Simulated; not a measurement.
## Single-point calculation of ZrN

ZrN (slab, 8 atoms in the cell), computed with DFT PBE+D3(BJ), scalar-relativistic, plane waves, PAW, no spin polarisation.

The structure derives from an entry of the Crystallography Open Database. It belongs to a series of runs on one base structure; here: the substrate alone at its places in the stack. Figures and captions count atoms from 1; the log counts them from 0 in places.

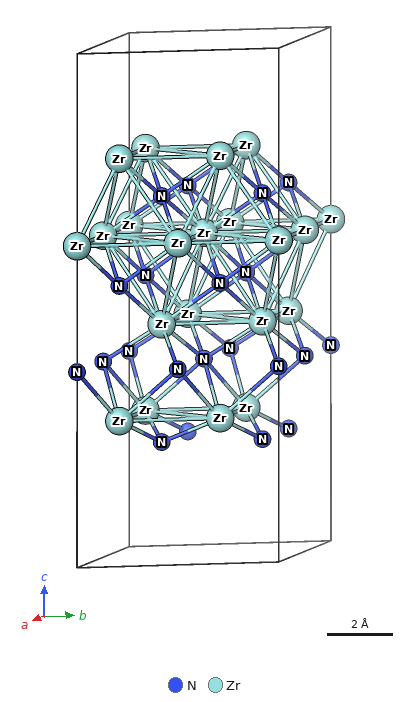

*The input geometry (ball-and-stick view of the 2 × 2 repeat of the cell, with the vacuum cut short, seen slightly off an axis). An atom can appear more than once, as a periodic image.*

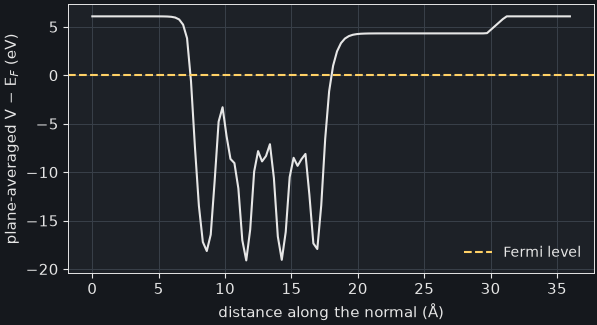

*Plane average of the electrostatic potential energy of an electron across the cell, from the Fermi level.*

The vacuum level lies 4.32 eV above the Fermi level on the upper side and 6.08 eV on the lower.

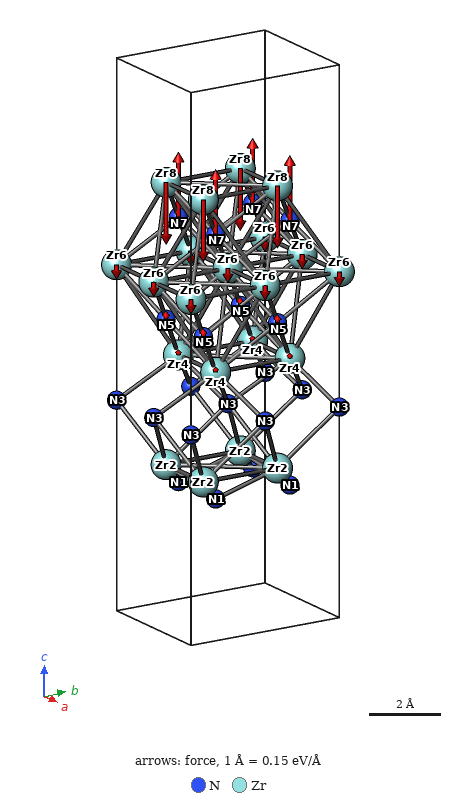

*Forces on the atoms as red arrows (ball-and-stick view of the 2 × 2 repeat of the cell, with the vacuum cut short, seen slightly off an axis; atoms are numbered from 1 in the order of the input); the smallest are left out.*

The largest act on N7 (0.28 eV/Å); Zr8 (0.27 eV/Å). The geometry is not a stationary point of this energy.

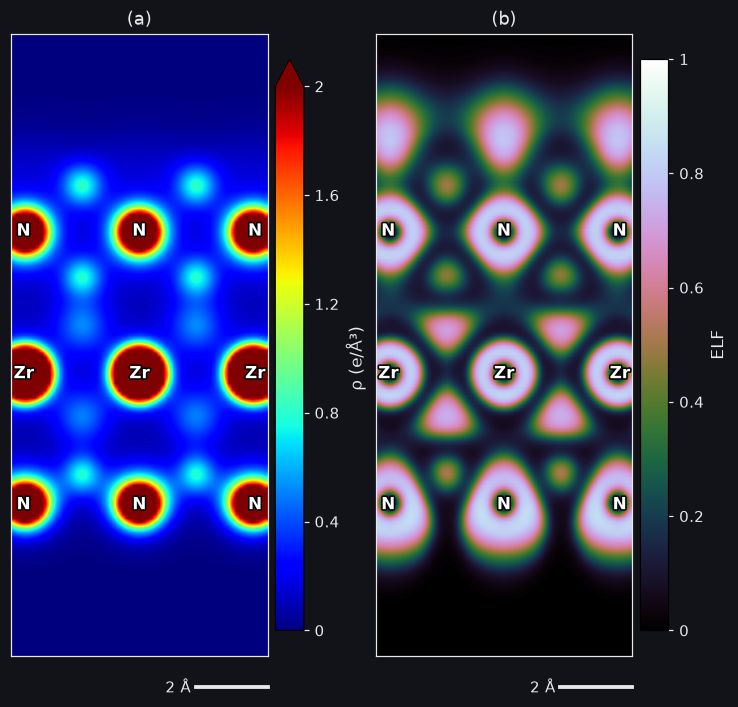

*(a) valence electron density; (b) electron localisation function on the (100) plane of the calculation cell, a cut from vacuum to vacuum.*

Zr–Zr (3.22 Å): the density is about 0.18 e/Å³ at the midpoint; the ELF is about 0.15 at the midpoint; no localised pair between them. The density dies away to nearly zero in the vacuum. The strong features right at Zr lie inside the PAW spheres (semicore, d or f shells) and say nothing about bonding. In a PAW calculation such maps are meaningful between the atoms, not at the nuclei.

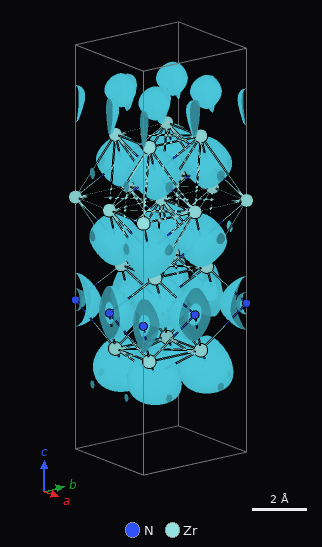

*Isosurface of the ELF at 0.65 (cyan), seen slightly off an axis. Core shells and regions of very low density are left out. Sticks mark near contacts.*

Values along the shortest contacts: Zr–N (2.02 Å): the ELF peaks at about 0.80 in the valence shell of N, 0.6 Å from its nucleus, and drops to about 0.30 between the two atoms (no shared pair; the contact is polar). Zr–Zr (3.18 Å): the ELF is about 0.15 at the midpoint (no localised pair between them).

These pictures come from the run below.

Input file:
```yaml
crystal:
  lattice:
    - [3.2237968834, 0.0, 0.0]
    - [-1.6118984417, 2.7918899976, 0.0]
    - [0.0, 0.0, 36.1232825499]
  atoms:
    - { symbol: "N", position: [0.3333333333, 0.6666666667, 0.2190079213] }
    - { symbol: Zr, position: [0.6666666667, 0.3333333333, 0.240857162] }
    - { symbol: "N", position: [0.0, 0.0, 0.2866949407] }
    - { symbol: Zr, position: [0.3333333333, 0.6666666667, 0.3200242896] }
    - { symbol: "N", position: [0.6666666667, 0.3333333333, 0.3567376691] }
    - { symbol: Zr, position: [0.0, 0.0, 0.3946490539] }
    - { symbol: "N", position: [0.3333333333, 0.6666666667, 0.4299882908] }
    - { symbol: Zr, position: [0.6666666667, 0.3333333333, 0.4659026938] }
basis:
  ecutwfc: 420
kpoints:
  mp_grid: { grid: [12, 12, 1] }
hamiltonian:
  xc: pbe
  dispersion: d3bj
scf:
  occupations: { method: gaussian, width: 0.1 }
output:
  forces: true
  stress: true
  eigenvalues: true
  write_density: true
  write_potential: true
  elf: true
  volumetric_format: npy
efield:
  axis: 3
  dipole_correction: true
  ramp_width: 0.04
```

Run as:
```bash
dft run input.yaml --threads 4 --pin off --max-ram 10240MiB --backend cpu --events-out ev --progress --plain --runs-dir out
```

Log:
```
Engine: dft, aarch64-unknown-linux-gnu
Pseudopotentials: kind: paw
Pseudopotential: N, paw, valence charge 5, recommended cutoff 420 eV (normal), N.paw
Pseudopotential: Zr, paw, valence charge 12, recommended cutoff 420 eV (normal), Zr.paw
Functional definition: PBE
  parameter kappa = 0.804
  parameter beta = 0.06672455060314922
  exchange = pbe_x(kappa = kappa, mu = beta*pi^2/3)
  correlation = pbe_c(beta = beta)
Crystal: 8 atoms, lattice volume = 325.127 Å³
Basis set: ecut = 420 eV, 6481 PW (Γ), exchange–correlation on 48×48×486 points (8 copies of the dense FFT grid, shifted against one another)
Bands: 42, of which v1, the nominal top of the filled ones, is band 34 counted from 1 (33 counted from 0)
Symmetry: 6 space group operations
Space group: P3m1 (ITA 156), of the structure as read, at distance tolerance 6.9e-5 Å
k-points: 19 of 144 (time reversal used)
Non-local potential: N, projectors of the file, l = 0: 2, l = 1: 2, l = 2: 1
Non-local potential: Zr, projectors of the file, l = 0: 3, l = 1: 2, l = 2: 2, l = 3: 2
PAW form: soft (Blöchl's): semilocal exchange-correlation on the pseudo side does not see the compensation charge
PAW one-centre angular grid: N, 110 points (default); XC on 64 Gauss nodes
PAW one-centre angular grid: Zr, 590 points (default); XC on 64 Gauss nodes
Initial density: superposition of atomic densities (neutral atoms: chi_scale 0, normalization atom), corrected by the library's trained network
Initial wavefunctions: pseudopotential atomic-orbital guess
Functional: x = pbe(κ = 0.804, μ = 0.2195149727645171), c = pbe(β = 0.06672455060314922)
SCF iter   1: F=—  HF=-18284.645629 eV  |F-HF|=—  |Δ(HF+E_count)|=         —  Δρ=3.48e-3  dr2=4.83e-1  ethr=1.77e-3  p=0.062 e·Å  D=3.43e-2 V/Å  ΔV_dip=-1.24 eV  dr2_dipole=1.14e-1  V_vac-E_F(+/−)=4.93/6.17 eV  ⟨swp⟩=7.0  Hψ=3819  notcnv=0
efield: sawtooth ramp at fractional position 0.8225 (placed from the atoms, in the widest stretch of the axis that holds none; the zero of the levels goes with the place), width 0.0400; the density the first Hamiltonian is built on has a dipole p = 0.062 e·Å; the dipole correction subtracts the counter field D = 3.43e-2 V/Å, which shifts the + side's vacuum level by -1.24 eV against the − side's; the planar-averaged density in the ramp window peaks in size at 1.5e-6 e/Å³
preconditioner: auto → LDOS  [metal: Δε(μ)=0.016 eV  Ē_g=8.296 eV  σ=0.100 eV  W_gap=0.09  n_scr=24 (ndim 8)  ℏωp=12.4 eV  f_vac=0.648  D(μ)=4.70/eV (n_scr^D=18)  β→1.0]
SCF iter   2: F=—  HF=-18284.635462 eV  |F-HF|=—  |Δ(HF+E_count)|=   1.02e-2  Δρ=3.30e-3  dr2=6.41e-2  ethr=7.11e-4  p=0.081 e·Å  D=4.53e-2 V/Å  ΔV_dip=-1.64 eV  dr2_dipole=6.12e-3  V_vac-E_F(+/−)=4.41/6.05 eV  ⟨swp⟩=2.3  Hψ=1157  notcnv=0  defer=34
SCF iter   3: F=—  HF=-18284.629412 eV  |F-HF|=—  |Δ(HF+E_count)|=   6.05e-3  Δρ=1.49e-3  dr2=1.29e-2  ethr=9.42e-5  p=0.082 e·Å  D=4.55e-2 V/Å  ΔV_dip=-1.64 eV  dr2_dipole=5.42e-6  V_vac-E_F(+/−)=4.42/6.06 eV  ⟨swp⟩=2.3  Hψ=1161  notcnv=0  defer=34
SCF iter   4: F=—  HF=-18284.627540 eV  |F-HF|=—  |Δ(HF+E_count)|=   1.87e-3  Δρ=3.46e-4  dr2=8.05e-4  ethr=1.89e-5  p=0.084 e·Å  D=4.67e-2 V/Å  ΔV_dip=-1.69 eV  dr2_dipole=8.49e-6  V_vac-E_F(+/−)=4.40/6.09 eV  ⟨swp⟩=2.8  Hψ=1077  notcnv=0  defer=34
SCF iter   5: F=—  HF=-18284.627623 eV  |F-HF|=—  |Δ(HF+E_count)|=   8.30e-5  Δρ=1.21e-4  dr2=2.49e-4  ethr=1.18e-6  p=0.086 e·Å  D=4.78e-2 V/Å  ΔV_dip=-1.73 eV  dr2_dipole=1.84e-5  V_vac-E_F(+/−)=4.35/6.08 eV  ⟨swp⟩=3.0  Hψ=1230  notcnv=0  defer=34
SCF iter   6: F=—  HF=-18284.627650 eV  |F-HF|=—  |Δ(HF+E_count)|=   2.73e-5  Δρ=5.11e-5  dr2=5.46e-5  ethr=3.66e-7  p=0.087 e·Å  D=4.84e-2 V/Å  ΔV_dip=-1.75 eV  dr2_dipole=6.68e-6  V_vac-E_F(+/−)=4.33/6.08 eV  ⟨swp⟩=2.3  Hψ=1006  notcnv=0  defer=34
SCF iter   7: F=—  HF=-18284.627736 eV  |F-HF|=—  |Δ(HF+E_count)|=   8.55e-5  Δρ=1.37e-5  dr2=2.11e-6  ethr=8.03e-8  p=0.087 e·Å  D=4.87e-2 V/Å  ΔV_dip=-1.76 eV  dr2_dipole=2.74e-7  V_vac-E_F(+/−)=4.32/6.08 eV  ⟨swp⟩=1.9  Hψ=882  notcnv=0  defer=9
SCF iter   8: F=-18284.627738 eV  HF=-18284.627737 eV  |F-HF|=2.79e-7  |Δ(HF+E_count)|=   1.50e-6  Δρ=4.82e-6  dr2=7.77e-8  ethr=1.47e-10  p=0.088 e·Å  D=4.87e-2 V/Å  ΔV_dip=-1.76 eV  dr2_dipole=5.24e-10  V_vac-E_F(+/−)=4.32/6.08 eV  ⟨swp⟩=20.1  Hψ=8368  notcnv=0
SCF 1 converged in 8 iterations: F = -18284.627738 eV  dr2 = 7.77e-8
  greatest PAW one-centre occupation: 0.996 electrons in one spin orbital (limit 2), on the Zr atom at site 7 (counted from 0), in its partial waves of l = 0
WARN: The output density's exchange-correlation potential varies sharply where the density is thin. Do not read a vacuum level from v_tot or v_xc, or from such a field of the output density. On a cell that repeats whose density bears no net charge and no dipole along the vacuum's axis use v_es (v_loc + v_h of the components); under efield.dipole_correction with no amplitude use v_es + v_field, which holds any external_charges[].barrier, or the levels of the report's work_function block, which leave it out; under a non-zero efield.amplitude the vacuum is tilted and has no level; on a cell that repeats and bears such a dipole with no correction it is tilted too, and efield.dipole_correction with no amplitude gives each side of its ramp a level where efield: is served; in a cell that repeats whose density bears a net charge (total_charge, or a fill off its count) it is curved and has none; of a slab under crystal.periodic whose density bears no net charge use v_es, which has a level on each side, short of where the two are joined; of another it falls or rises all the way out and has none; of a slab beside external_charges read slab_vacuum_level instead, which it has where they leave it neutral. The grid or the basis barely resolves most such structure, and the values can differ between equally converged runs; as a rule a tighter scf.convergence.dr2_threshold does not remove it. Where the density itself ripples (under the LDA too) a higher basis.ecutwfc lessens it. The files hold the spikes' plane waves up to the density's cutoff. Files: v_tot_of_output_density and the like, and their columns of v_z.tsv (output.write_potential); v_xc_of_output_density and the like, and their columns of v_comp_z.tsv (output.write_potential_components). Measured: with its Gaussian average of σ = 0.25 Å subtracted twice, the exchange-correlation potential is over 0.1 eV at 24 of the grid points where the equally averaged density (valence and model cores) is under 1e-3 e/Å³, and 0.176 eV at the most among them, at an averaged density of 4.1e-7 e/Å³. The input density's (outcome.potential() and, of a run that writes arrays, v_tot and v_xc) is over 0.1 eV, so measured, at 2191 points of its own thin density, 0.216 eV at the most. See output.write_potential in the manual, Limitations
SCF converged after 8 iterations
Free energy (F): -18284.627738 eV
Harris-Foulkes:  -18284.627737 eV  (|F-HF|=2.79e-7)
Internal energy: -18284.605545 eV  (E = F + TS)
E sigma→0 (E₀):  -18284.616641 eV
Entropy (-TS):   -0.022193 eV (-2.774 meV/atom)
Fermi energy:    1.502708 eV
Dipole field:    D = 0.048702 V/Å  (p = 0.087507 e·Å, saw-weighted, corrected)
Work function:   Φ+ = 4.3174 eV   Φ− = 6.0767 eV
Levels:          The Fermi level and band energies are counted from a zero that moves with the ramp; work functions are not
--- Per-component energies (eV) ---
  E_band       = -1170.455593
  E_kinetic    = 1869.176531
  E_local      = -142643.312264  (includes V_loc(G=0)·N_el)
  E_nonlocal   = 494.529950
  E_hartree    = 70291.592724
  E_xc         = -894.926335
  E_vxc        = -1079.819995  (∫ρ·V_xc dr)
  E_paw        = -12322.116289  (= ΣΔE_a)
  E_vpaw       = -393.771242  (= ΣTr[D̂ρ^β])
  E_aug_tail   = 0.000471  (compensation charges beyond the density's cutoff)
  E_efield     = 0.002131  (sawtooth field / dipole correction)
  E_vefield    = -0.404564  (∫n·V_field dr)
  E_ewald      = 64923.091090
  E_disp       = -2.643554  (pairwise vdW)
  E_smearing   = -0.022193  (= −TS)
  E_closure    = -0.000000  (closes the sum)
  Σ components = -18284.627738   (vs F -18284.627738, Δ=0.00e0)
--- Forces (eV/Å), atoms counted from 1 ---
  atom   1  N     -0.00000000    -0.00000000     0.00452295
  atom   2  Zr     0.00000000    -0.00000000    -0.01496207
  atom   3  N      0.00000000    -0.00000000     0.00266370
  atom   4  Zr     0.00000000    -0.00000000     0.02517320
  atom   5  N     -0.00000000     0.00000000     0.03664583
  atom   6  Zr    -0.00000000     0.00000000    -0.06525792
  atom   7  N     -0.00000000     0.00000000     0.28270930
  atom   8  Zr     0.00000000    -0.00000000    -0.27146162
  max |Σ_I F_I| component: 3.34e-5 eV/Å
--- Stress (GPa, compression-positive) ---
        1.293824       0.000000       0.000000
        0.000000       1.293824      -0.000000
        0.000000      -0.000000      -0.204709
  P = ⅓ Tr σ = 0.7943 GPa (7.943 kbar)
--- Band table (eV; the first three rows and the last of 19) ---
  k-point 0: bands = ["-48.1597", "-48.0038", "-47.7214", "-46.9010", "-26.7313", "-26.3014", "-25.8791", "-25.8791", "-25.7491", "-25.7392", "-25.7392", "-25.3645", "-25.3645", "-25.1535", "-24.6485", "-24.6485", "-14.5407", "-13.6495", "-12.8148", "-11.4472", "-5.6405", "-4.1447", "-3.9606", "-3.9606", "-3.0804", "-3.0804", "-2.3648", "-2.1884", "-2.1884", "-1.2060", "-0.8992", "-0.8992", "0.4635", "1.3659", "1.6029", "1.6029", "2.3570", "2.6948", "2.6948", "3.5574", "3.7293", "3.7293"]
  k-point 1: bands = ["-48.1525", "-47.9971", "-47.7157", "-46.8937", "-26.7069", "-26.2985", "-25.9473", "-25.8938", "-25.8154", "-25.7518", "-25.7267", "-25.4168", "-25.3753", "-25.1437", "-24.7232", "-24.6634", "-14.4353", "-13.6110", "-12.8424", "-11.4262", "-5.5160", "-4.3115", "-3.9057", "-3.7445", "-3.2960", "-3.0481", "-2.4628", "-2.1784", "-2.1539", "-1.4290", "-0.9998", "-0.8356", "0.4560", "1.1568", "1.6400", "1.7632", "2.3238", "2.8597", "2.8796", "3.4122", "3.6473", "3.8300"]
  k-point 2: bands = ["-48.1330", "-47.9786", "-47.7000", "-46.8736", "-26.6396", "-26.3099", "-26.1202", "-25.9520", "-25.9334", "-25.7860", "-25.7263", "-25.5526", "-25.4047", "-25.1252", "-24.9133", "-24.7038", "-14.1643", "-13.5418", "-12.9147", "-11.3471", "-5.1939", "-4.4158", "-3.8202", "-3.7848", "-3.4255", "-2.9927", "-2.7474", "-2.4435", "-2.0914", "-1.6190", "-1.1113", "-0.7010", "0.3531", "0.7162", "1.7622", "2.2191", "2.3577", "2.8876", "3.1580", "3.5718", "3.8251", "4.0294"]
  k-point 18: bands = ["-48.0383", "-47.8890", "-47.6244", "-46.7761", "-26.5711", "-26.5659", "-26.4837", "-26.3404", "-26.1349", "-26.1321", "-25.9066", "-25.7712", "-25.7498", "-25.4937", "-25.2472", "-24.9488", "-13.5579", "-13.4729", "-12.7642", "-10.7993", "-4.7190", "-4.4073", "-4.2008", "-3.8309", "-3.4826", "-3.4802", "-3.4246", "-2.9077", "-2.8368", "-1.4055", "-0.1114", "-0.1029", "1.1200", "1.4129", "2.4243", "2.8265", "2.9194", "3.6610", "3.7733", "4.3170", "4.5966", "4.6022"]
```

Summary:

- outcome: converged
- electrons treated: 68
- free energy: −18284.6277 eV
- work function, top face: 4.32 eV
- work function, bottom face: 6.08 eV
- Fermi energy: 1.503 eV
- gap on the k-point mesh: none (metallic)
- work function (upper face): 4.32 eV
- largest force (length of the vector): 0.283 eV/Å
- hardware: 4 threads of Arm Neoverse V2, 24 GiB of memory available, shared host
- wall time: 7.3 s (CPU time 28 s)
- peak memory: 0.77 GiB

Notes:

The program warns: the exchange-correlation potential is rough where the density is thin.
